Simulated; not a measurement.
# Where the states of 1T-GeI₂ trilayer lie

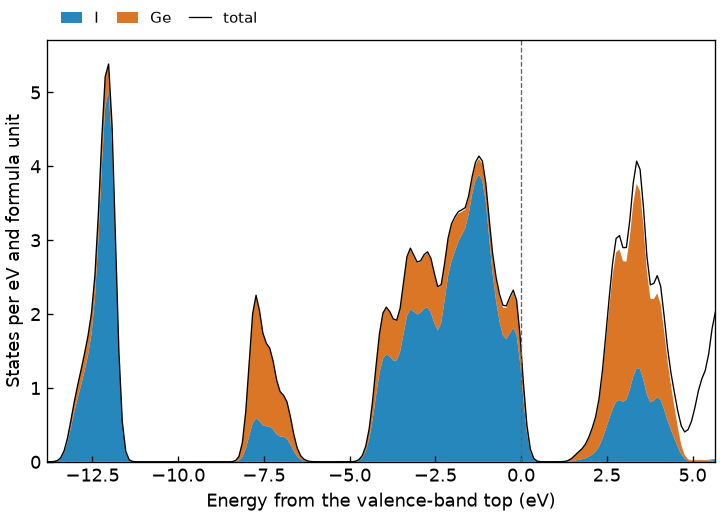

1T-GeI₂ trilayer, with a = 4.263 Å in the plane. An LDA calculation by the program (a plane-wave cutoff of 420 eV and 6 × 6 × 1 k-points). The curves are smoothed (Gaussian, σ = 0.14 eV). Zero is the top of the valence band.

The uppermost 1 eV of the filled states is mainly I 5p (82 %) with Ge 4s (14 %). A gap of 1.7 eV follows; the lowest empty states (up to 1.5 eV above the edge) are mainly Ge 4p (68 %) with I 5p (23 %). The filled states in the plot form three groups, at least 2.0 eV from each other: 12 electrons per formula unit between −4.5 and 0.0 eV (I 5p leads), 2 electrons per formula unit between −8.0 and −6.5 eV (Ge 4s leads) and 4 electrons per formula unit between −13.2 and −11.7 eV (I 5s leads).

LDA as a rule gives too small a gap. Spin–orbit coupling is left out; with I it would split and shift some states.

Cost of the run (SCF, states at listed k-points and DOS, LDA, GeI2, 9 atoms, k-mesh 6×6×1, cutoff 420 eV): 2 min of wall time on 4 threads of Arm Neoverse V1, shared host.
